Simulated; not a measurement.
# Fe3Ge: parallel and opposed starts

Wanted: the moments of Fe3Ge and the energy of each order that was tried.

Calculated with an electronic-structure code; PBEsol; plane-wave spin-polarised DFT, collinear, default PAW files, self-consistent single point.

### Step 1. Set-up

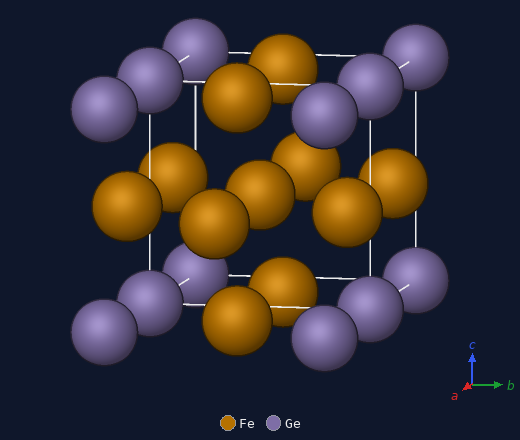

Start, viewed slightly off an axis; iron orange, germanium purple. 2×1×1 cells are drawn. Some periodic images of atoms are drawn too.

### Step 2. Start 1: ferro +++

The first start has every moment pointing the same way.

input.yaml

```yaml
crystal:
  lattice:
    - [3.66050052, 0.0, 0.0]
    - [0.0, 3.66050052, 0.0]
    - [0.0, 0.0, 3.66050052]
  atoms:
    - { symbol: Fe, position: [0.0, 0.5, 0.5], spin: 2.8 }
    - { symbol: Fe, position: [0.5, 0.5, 0.0], spin: 2.8 }
    - { symbol: Fe, position: [0.5, 0.0, 0.5], spin: 2.8 }
    - { symbol: Ge, position: [0.0, 0.0, 0.0] }
magnetization:
  spin_polarized: true
kpoints:
  mp_grid: { grid: [10, 10, 10] }
hamiltonian:
  xc: pbesol
scf:
  occupations: { method: fermi_dirac, width: 0.1 }
  lower_state_search: "off"
checkpoint:
  write: ground.run
  compress: false
  write_wavefunctions: false
  write_every: 100000
```

The run is started by

```
> dft run input.yaml --threads 4 --pin off --max-ram 8192MiB --backend cpu --events-out ev --progress --plain --runs-dir out
```

Numbers of over 12 decimals in the logs are rounded to 6 here.

Output:

```text
Engine: dft, aarch64-unknown-linux-gnu
Pseudopotentials: kind: paw
Pseudopotential: Fe, paw, valence charge 16, recommended cutoff 420 eV (normal), Fe.paw
Pseudopotential: Ge, paw, valence charge 14, recommended cutoff 420 eV (normal), Ge.paw
Functional definition: PBEsol
  exchange = pbesol_x
  correlation = pbesol_c
Crystal: 4 atoms, lattice volume = 49.048 Å³
Basis set: ecut = 420 eV, 949 PW (Γ)
Bands: 43, of which v1, the nominal top of the filled ones, is band 31 counted from 1 (30 counted from 0)
Symmetry: 48 space group operations
Space group: Pm-3m (ITA 221), of the structure as read, at distance tolerance 3.7e-5 Å
Magnetic group: BNS 221.92 (UNI 1594), of the structure as read, at distance tolerance 3.7e-5 Å
k-points: 56 of 1000
Non-local potential: Fe, projectors of the file, l = 0: 3, l = 1: 2, l = 2: 3, l = 3: 1
Non-local potential: Ge, projectors of the file, l = 0: 2, l = 1: 2, l = 2: 3, l = 3: 1
PAW form: soft (Blöchl's): semilocal exchange-correlation on the pseudo side does not see the compensation charge
PAW frozen core: Fe, regenerated for the run's functional, and the local potential with it (the file was generated under x = pbe(κ = 0.804, μ = 0.219515), c = pbe(β = 0.066725))
PAW frozen core: Ge, regenerated for the run's functional, and the local potential with it (the file was generated under x = pbe(κ = 0.804, μ = 0.219515), c = pbe(β = 0.066725))
PAW one-centre angular grid: Fe, 590 points (default); XC on 64 Gauss nodes
PAW one-centre angular grid: Ge, 590 points (default); XC on 64 Gauss nodes
Initial density: superposition of atomic densities (chi_scale 0.1, normalization cell)
Starting moments: Σ|m| = 8.4 μB on 3 of 4 sites
Initial wavefunctions: pseudopotential atomic-orbital guess
Functional: x = pbesol(κ = 0.804, μ = 0.123457), c = pbesol(β = 0.046)
iter 1 solved again at ethr=1.80e-3 eV; its pass at ethr=3.10e-3 eV (dr2=1.12e0 eV) is discarded
SCF iter   1: F=—  HF=-17600.362609 eV  |F-HF|=—  |Δ(HF+E_count)|=         —  Δρ=4.34e-2 (↑4.34e-2 ↓3.89e-2)  dr2=1.12e0  dr2_m=5.29e-1  M=6.741 μB ∫|m|=7.008 μB  β_m=0.30  ethr=1.80e-3  ⟨swp⟩=1.4  Hψ=21656  notcnv=0
preconditioner: auto → Kerker (q_TF=auto, 2.837 Å⁻¹)  [metal: Δε(μ)=0.003 eV  Ē_g=13.652 eV  σ=0.100 eV  W_gap=0.01  n_scr=18 (ndim 8)  ℏωp=32.7 eV  f_vac=0.000  D(μ)=3.63/eV (n_scr^D=32)]
spin=Collinear: Kerker preconditioning applied to the charge; magnetization (m = ρ↑ − ρ↓) channel mixes plain (no charge-response kernel on spin).
SCF iter   2: F=—  HF=-17600.448215 eV  |F-HF|=—  |Δ(HF+E_count)|=   8.56e-2  Δρ=3.35e-2 (↑3.35e-2 ↓2.92e-2)  dr2=6.90e-1  dr2_m=2.97e-1  M=6.662 μB ∫|m|=6.979 μB  β_m=0.30  ethr=1.80e-3  ⟨swp⟩=2.0  Hψ=5681  notcnv=0
SCF iter   3: F=—  HF=-17600.351968 eV  |F-HF|=—  |Δ(HF+E_count)|=   9.62e-2  Δρ=1.78e-2 (↑1.59e-2 ↓1.78e-2)  dr2=1.20e-2  dr2_m=1.22e-1  M=6.691 μB ∫|m|=7.038 μB  β_m=0.30  ethr=1.11e-3  ⟨swp⟩=2.8  Hψ=8324  notcnv=0  defer=26
SCF iter   4: F=—  HF=-17600.412337 eV  |F-HF|=—  |Δ(HF+E_count)|=   6.04e-2  Δρ=1.41e-2 (↑1.21e-2 ↓1.41e-2)  dr2=9.81e-3  dr2_m=7.31e-2  M=6.637 μB ∫|m|=7.015 μB  β_m=0.30  ethr=1.94e-5  ⟨swp⟩=2.8  Hψ=8827  notcnv=0  defer=27
SCF iter   5: F=—  HF=-17600.445341 eV  |F-HF|=—  |Δ(HF+E_count)|=   3.30e-2  Δρ=1.01e-2 (↑9.61e-3 ↓1.01e-2)  dr2=1.86e-3  dr2_m=4.24e-2  M=6.606 μB ∫|m|=7.006 μB  β_m=0.30  ethr=1.58e-5  ⟨swp⟩=2.0  Hψ=7025  notcnv=0  defer=27
SCF iter   6: F=—  HF=-17600.465162 eV  |F-HF|=—  |Δ(HF+E_count)|=   1.98e-2  Δρ=7.66e-3 (↑7.66e-3 ↓7.61e-3)  dr2=1.62e-4  dr2_m=2.61e-2  M=6.573 μB ∫|m|=6.991 μB  β_m=0.30  ethr=3.00e-6  ⟨swp⟩=2.2  Hψ=7841  notcnv=0  defer=27
SCF iter   7: F=—  HF=-17600.477468 eV  |F-HF|=—  |Δ(HF+E_count)|=   1.23e-2  Δρ=5.97e-3 (↑5.97e-3 ↓5.90e-3)  dr2=6.31e-5  dr2_m=1.58e-2  M=6.550 μB ∫|m|=6.981 μB  β_m=0.30  ethr=2.62e-7  ⟨swp⟩=2.0  Hψ=8378  notcnv=0  defer=27
Mixer restart at iter 7: flushing history
spin-set hold released at iteration 7 (site moments contracting): the magnetisation degrees of freedom join the quasi-Newton model from the next iteration; the mixer history was flushed
SCF iter   8: F=—  HF=-17600.484379 eV  |F-HF|=—  |Δ(HF+E_count)|=   6.91e-3  Δρ=4.69e-3 (↑4.69e-3 ↓4.63e-3)  dr2=5.32e-5  dr2_m=9.73e-3  M=6.532 μB ∫|m|=6.972 μB  β_m=0.65  ethr=1.02e-7  ⟨swp⟩=2.0  Hψ=8403  notcnv=0  defer=27
SCF iter   9: F=—  HF=-17600.493370 eV  |F-HF|=—  |Δ(HF+E_count)|=   8.99e-3  Δρ=6.14e-4 (↑4.60e-4 ↓6.14e-4)  dr2=3.33e-5  dr2_m=1.21e-4  M=6.468 μB ∫|m|=6.937 μB  β_m=0.82  ethr=8.57e-8  ⟨swp⟩=3.2  Hψ=9980  notcnv=0  defer=27
SCF iter  10: F=—  HF=-17600.493464 eV  |F-HF|=—  |Δ(HF+E_count)|=   9.36e-5  Δρ=4.36e-4 (↑4.36e-4 ↓9.48e-5)  dr2=6.89e-5  dr2_m=1.86e-5  M=6.462 μB ∫|m|=6.929 μB  β_m=0.76  ethr=5.37e-8  ⟨swp⟩=2.0  Hψ=7894  notcnv=0  defer=27
SCF iter  11: F=—  HF=-17600.493452 eV  |F-HF|=—  |Δ(HF+E_count)|=   1.18e-5  Δρ=2.22e-4 (↑1.25e-4 ↓2.22e-4)  dr2=4.20e-5  dr2_m=1.94e-6  M=6.460 μB ∫|m|=6.927 μB  β_m=0.64  ethr=5.37e-8  ⟨swp⟩=2.0  Hψ=8403  notcnv=0  defer=27
SCF iter  12: F=—  HF=-17600.493447 eV  |F-HF|=—  |Δ(HF+E_count)|=   5.15e-6  Δρ=8.85e-5 (↑3.20e-5 ↓8.85e-5)  dr2=5.25e-6  dr2_m=6.39e-7  M=6.460 μB ∫|m|=6.926 μB  β_m=0.65  ethr=5.37e-8  ⟨swp⟩=1.7  Hψ=5369  notcnv=0  defer=27
SCF iter  13: F=—  HF=-17600.493446 eV  |F-HF|=—  |Δ(HF+E_count)|=   1.11e-6  Δρ=2.76e-5 (↑8.36e-6 ↓2.76e-5)  dr2=3.61e-7  dr2_m=9.45e-8  M=6.459 μB ∫|m|=6.925 μB  β_m=0.73  ethr=8.46e-9  ⟨swp⟩=2.0  Hψ=6090  notcnv=0  defer=27
SCF iter  14: F=-17600.493446 eV  HF=-17600.493446 eV  |F-HF|=1.30e-8  |Δ(HF+E_count)|=   6.53e-8  Δρ=5.54e-6 (↑5.54e-6 ↓4.49e-6)  dr2=2.26e-8  dr2_m=2.39e-9  M=6.459 μB ∫|m|=6.925 μB  ethr=1.61e-10  ⟨swp⟩=1.1  Hψ=12002  notcnv=0
SCF 1 converged in 14 iterations: F = -17600.493446 eV  dr2 = 2.26e-8
  greatest PAW one-centre occupation: 1.002 electrons in one spin orbital (limit 2), on the Fe atom at site 0 (counted from 0), in its partial waves of l = 1
SCF converged after 14 iterations
Magnetization: 6.4593 μB (34.2297 up, 27.7703 down)
Absolute magnetization: 6.9270 μB (∫|ρ↑−ρ↓|, with the PAW one-centre terms)
Spin contamination: 0.1138 ħ² per cell (⟨S²⟩ above its minimum at these occupations)
Per-site moments (μB) at R_I (Å): [(2.212434, 1.067700), (2.212434, 1.067700), (2.212434, 1.067700), (-0.114514, 1.067700)]
Free energy (F): -17600.493446 eV
Harris-Foulkes:  -17600.493446 eV  (|F-HF|=1.30e-8)
Internal energy: -17600.382447 eV  (E = F + TS)
E sigma→0 (E₀):  -17600.437946 eV
Entropy (-TS):   -0.110999 eV (-27.750 meV/atom)
Fermi energy:    17.640757 eV
--- Per-component energies (eV) ---
  E_band       = -719.586834
  E_kinetic    = 1164.501607
  E_local      = -8277.053632  (includes V_loc(G=0)·N_el)
  E_nonlocal   = 1084.840198
  E_hartree    = 3519.422842
  E_xc         = -426.424297
  E_vxc        = -519.232909  (∫ρ·V_xc dr)
  E_paw        = -5987.577035  (= ΣΔE_a)
  E_vpaw       = -1211.506688  (= ΣTr[D̂ρ^β])
  E_aug_tail   = 0.002689  (compensation charges beyond the density's cutoff)
  E_ewald      = -8679.550360
  E_core_change = 1.455541  (= ΣΔE_core)
  E_smearing   = -0.110999  (= −TS)
  E_closure    = 0.000000  (closes the sum)
  Σ components = -17600.493446   (vs F -17600.493446, Δ=0.00e0)
```

It took 5.7 s on 4 threads of Arm Neoverse V1, shared host; peak memory 0.46 GiB.

Site moment by atom:

```csv
atom,site moment (μB)
Fe1,2.21
Fe2,2.21
Fe3,2.21
Ge4,-0.11
```

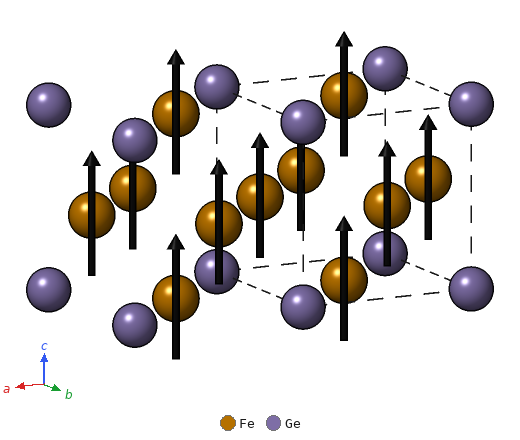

Site moment as arrows, the longest 2.21 μB. Up and down stand for the sign. Arrows give size and sign along the axis of quantisation, drawn up and down the page. 2×1×1 cells are drawn. Some periodic images of atoms are drawn too.

The run ends ferromagnetic, with moments up to 2.21 μB.

### Step 3. Start 2: antiferro q=(0,0,1/2) +−+−−+

Wavevectors q are in fractions of the reciprocal vectors of the first cell as typed.

Now an order with opposed moments, at the same cutoff and smearing.

This order needs a doubled cell of 8 atoms.

input.yaml, the sections that differ from step 2:

```yaml
crystal:
  lattice:
    - [3.66050052, 0.0, 0.0]
    - [0.0, 3.66050052, 0.0]
    - [0.0, 0.0, 7.32100104]
  atoms:
    - { symbol: Fe, position: [0.0, 0.5, 0.25], spin: 2.8 }
    - { symbol: Fe, position: [0.0, 0.5, 0.75], spin: -2.8 }
    - { symbol: Fe, position: [0.5, 0.5, 0.0], spin: 2.8 }
    - { symbol: Fe, position: [0.5, 0.5, 0.5], spin: -2.8 }
    - { symbol: Fe, position: [0.5, 0.0, 0.25], spin: -2.8 }
    - { symbol: Fe, position: [0.5, 0.0, 0.75], spin: 2.8 }
    - { symbol: Ge, position: [0.0, 0.0, 0.0] }
    - { symbol: Ge, position: [0.0, 0.0, 0.5] }
kpoints:
  mp_grid: { grid: [10, 10, 5] }
output:
  write_density: true
  write_potential: true
  elf: true
  volumetric_format: npy
# magnetization, hamiltonian, scf, checkpoint: as in step 2
```

Output:

```text
[...]
Crystal: 8 atoms, lattice volume = 98.096 Å³
Basis set: ecut = 420 eV, 1921 PW (Γ)
Bands: 85, of which v1, the nominal top of the filled ones, is band 62 counted from 1 (61 counted from 0)
Symmetry: 8 space group operations
[...]
k-points: 63 of 500 (time reversal used)
[...]
Starting moments: Σ|m| = 16.8 μB on 6 of 8 sites
Starting magnetic order: antiferromagnet; a translation exchanges its spin sublattices: spin-degenerate at every k-point
[...]
SCF iter  20: F=-35199.943938 eV  HF=-35199.943938 eV  |F-HF|=2.03e-8  |Δ(HF+E_count)|=   8.83e-8  Δρ=3.43e-6 (↑3.43e-6 ↓3.43e-6)  dr2=2.99e-8  dr2_m=1.63e-9  M=0.000 μB ∫|m|=12.256 μB  ethr=8.06e-11  ⟨swp⟩=8.4  Hψ=18448  notcnv=0
SCF 1 converged in 20 iterations: F = -35199.943938 eV  dr2 = 2.99e-8
[...]
SCF converged after 20 iterations
Magnetization: 0.0000 μB (62.0000 up, 62.0000 down)
Absolute magnetization: 12.2592 μB (∫|ρ↑−ρ↓|, with the PAW one-centre terms)
[...]
Per-site moments (μB) at R_I (Å): [(1.939398, 1.067700), (-1.939398, 1.067700), (2.030501, 1.067700), (-2.030501, 1.067700), (-1.939398, 1.067700), (1.939398, 1.067700), (-0.015557, 1.067700), (0.015557, 1.067700)]
Free energy (F): -35199.943938 eV
[...]
Internal energy: -35199.574062 eV  (E = F + TS)
E sigma→0 (E₀):  -35199.759000 eV
Entropy (-TS):   -0.369876 eV (-46.235 meV/atom)
Fermi energy:    17.435396 eV
[...]
--- Band table (eV; the first three rows and the last of 126) ---
  k-point 0 ↑: bands = [... 58 lower, 16.9570, 17.0019, 17.0019, 17.3135, 17.5265, 17.6505, 18.2744, 18.3920, ... 19 higher]
  k-point 1 ↑: bands = [... 58 lower, 17.1630, 17.1630, 17.1994, 17.3107, 17.5647, 17.6718, 18.2332, 18.3802, ... 19 higher]
  k-point 2 ↑: bands = [... 58 lower, 17.2996, 17.2996, 17.3061, 17.3329, 17.6768, 17.7173, 18.1551, 18.3482, ... 19 higher]
  k-point 62 ↓: bands = [... 58 lower, 16.3309, 16.7505, 16.8499, 17.0413, 17.5047, 17.7287, 17.7287, 17.8618, ... 19 higher]
```

Wall time 39 s (4 threads); peak memory 0.88 GiB.

Site moment by atom:

```csv
atom,site moment (μB)
Fe1,1.94
Fe2,-1.94
Fe3,2.03
Fe4,-2.03
Fe5,-1.94
Fe6,1.94
Ge7,-0.02
Ge8,0.02
```

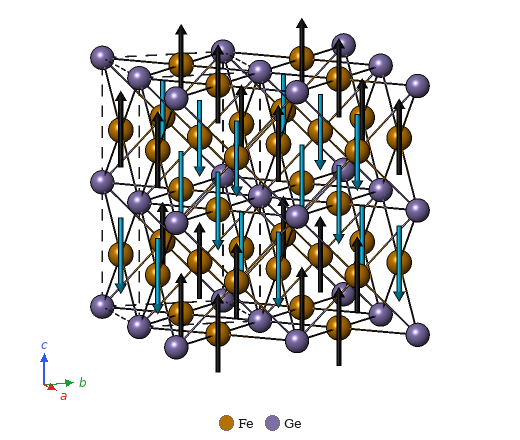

Site moment as arrows, the longest 2.03 μB. Up and down stand for the sign. Arrows give size and sign along the axis of quantisation, drawn up and down the page. The two directions have two colours. 2×2×1 cells are drawn. Some periodic images of atoms are drawn too.

The run ends antiferromagnetic, with moments up to 2.03 μB, 130 meV an atom above the first run in free energy.

### Step 4. Start 3: antiferro q=(0,1/2,1/2) +−+−+−

The density is converged from the given moments; the state reached depends on that start.

The cell is doubled to 8 atoms to hold this order.

This run holds the same structure in another cell (b 3.661 → 7.321 Å, c 7.321 → 5.177 Å, α 90.0 → 45.0°).

input.yaml, the sections that differ from step 3:

```yaml
crystal:
  lattice:
    - [3.66050052, 0.0, 0.0]
    - [0.0, 7.32100104, 0.0]
    - [0.0, 3.66050052, 3.66050052]
  atoms:
    - { symbol: Fe, position: [0.0, 0.0, 0.5], spin: 2.8 }
    - { symbol: Fe, position: [0.0, 0.5, 0.5], spin: -2.8 }
    - { symbol: Fe, position: [0.5, 0.25, 0.0], spin: 2.8 }
    - { symbol: Fe, position: [0.5, 0.75, 0.0], spin: -2.8 }
    - { symbol: Fe, position: [0.5, 0.75, 0.5], spin: 2.8 }
    - { symbol: Fe, position: [0.5, 0.25, 0.5], spin: -2.8 }
    - { symbol: Ge, position: [0.0, 0.0, 0.0] }
    - { symbol: Ge, position: [0.0, 0.5, 0.0] }
kpoints:
  mp_grid: { grid: [10, 5, 10] }
# magnetization, hamiltonian, scf, checkpoint: as in step 3
# output: removed
```

Output:

```text
[...]
Crystal: 8 atoms, lattice volume = 98.096 Å³
Basis set: ecut = 420 eV, 1901 PW (Γ)
Bands: 85, of which v1, the nominal top of the filled ones, is band 62 counted from 1 (61 counted from 0)
Symmetry: 4 space group operations
[...]
k-points: 108 of 500 (time reversal used)
[...]
Starting moments: Σ|m| = 16.8 μB on 6 of 8 sites
[...]
Per-site moments (μB) at R_I (Å): [(2.121990, 1.067700), (-2.121990, 1.067700), (2.009946, 1.067700), (-2.009946, 1.067700), (2.009946, 1.067700), (-2.009946, 1.067700), (-0.00183562, 1.067700), (0.00183562, 1.067700)]
Free energy (F): -35200.217593 eV
[...]
Internal energy: -35199.902073 eV  (E = F + TS)
E sigma→0 (E₀):  -35200.059833 eV
Entropy (-TS):   -0.315520 eV (-39.440 meV/atom)
Fermi energy:    17.420993 eV
[...]
[key lines of the parts left out:]
SCF converged after 21 iterations
Magnetization: 0.0000 μB (62.0000 up, 62.0000 down)
```

Wall time 65 s (4 threads); peak memory 1.2 GiB; 4.3 min of CPU time.

Site moment by atom:

```csv
atom,site moment (μB)
Fe1,2.12
Fe2,-2.12
Fe3,2.01
Fe4,-2.01
Fe5,2.01
Fe6,-2.01
Ge7,0.00
Ge8,0.00
```

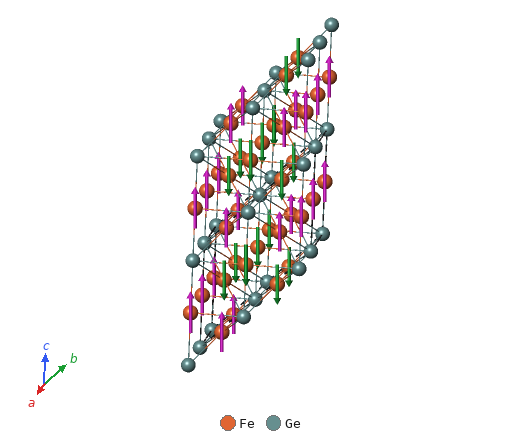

Site moment as arrows, the longest 2.12 μB. Up and down stand for the sign. Arrows give size and sign along the axis of quantisation, drawn up and down the page. The two directions have two colours. 2×1×2 cells are drawn. Some periodic images of atoms are drawn too.

The run ends antiferromagnetic, with moments up to 2.12 μB, 96.2 meV an atom above the first run in free energy.

### Step 5. Run 4 (antiferro q=(0,0,1/2) +−+−+−)

A self-consistent run from these starting moments shows which magnetic state they lead to.

This order needs a doubled cell of 8 atoms.

input.yaml, the sections that differ from step 4:

```yaml
crystal:
  lattice:
    - [3.66050052, 0.0, 0.0]
    - [0.0, 3.66050052, 0.0]
    - [0.0, 0.0, 7.32100104]
  atoms:
    - { symbol: Fe, position: [0.0, 0.5, 0.25], spin: 2.8 }
    - { symbol: Fe, position: [0.0, 0.5, 0.75], spin: -2.8 }
    - { symbol: Fe, position: [0.5, 0.5, 0.0], spin: 2.8 }
    - { symbol: Fe, position: [0.5, 0.5, 0.5], spin: -2.8 }
    - { symbol: Fe, position: [0.5, 0.0, 0.25], spin: 2.8 }
    - { symbol: Fe, position: [0.5, 0.0, 0.75], spin: -2.8 }
    - { symbol: Ge, position: [0.0, 0.0, 0.0] }
    - { symbol: Ge, position: [0.0, 0.0, 0.5] }
kpoints:
  mp_grid: { grid: [10, 10, 5] }
# magnetization, hamiltonian, scf, checkpoint: as in step 4
```

Output:

```text
[...]
Crystal: 8 atoms, lattice volume = 98.096 Å³
Basis set: ecut = 420 eV, 1921 PW (Γ)
Bands: 85, of which v1, the nominal top of the filled ones, is band 62 counted from 1 (61 counted from 0)
Symmetry: 8 space group operations
[...]
k-points: 63 of 500 (time reversal used)
[...]
Starting moments: Σ|m| = 16.8 μB on 6 of 8 sites
[...]
Per-site moments (μB) at R_I (Å): [(2.199652, 1.067700), (-2.199652, 1.067700), (2.054075, 1.067700), (-2.054075, 1.067700), (2.199652, 1.067700), (-2.199652, 1.067700), (-0.016894, 1.067700), (0.016894, 1.067700)]
Free energy (F): -35200.424045 eV
[...]
Internal energy: -35200.084903 eV  (E = F + TS)
E sigma→0 (E₀):  -35200.254474 eV
Entropy (-TS):   -0.339142 eV (-42.393 meV/atom)
Fermi energy:    17.481675 eV
[...]
[key lines of the parts left out:]
SCF converged after 21 iterations
Magnetization: 0.0000 μB (62.0000 up, 62.0000 down)
```

Run time: 32 s. Hardware: 4 threads; peak memory 0.87 GiB.

The run ends antiferromagnetic, with moments up to 2.20 μB, 70.4 meV an atom above the first run in free energy.

(Part 1 of 2 ends here.)

[Logs and program files are shortened in this print: banners, set-up blocks, solver, clock and traceback lines can be left out without a mark of their own.]

[Logs are printed without paths, hosts, clocks, repeated set-up lines and the standing remarks that a program may print on its own settings, such as how far it seeks lower states.]

[Hosts, paths, dates, database ids (printed as entryN), source tags and the programs' standing remarks are cut or masked in the printed files.]

[Where a cell is said to come from a database of computed structures, the database is the Materials Project.]
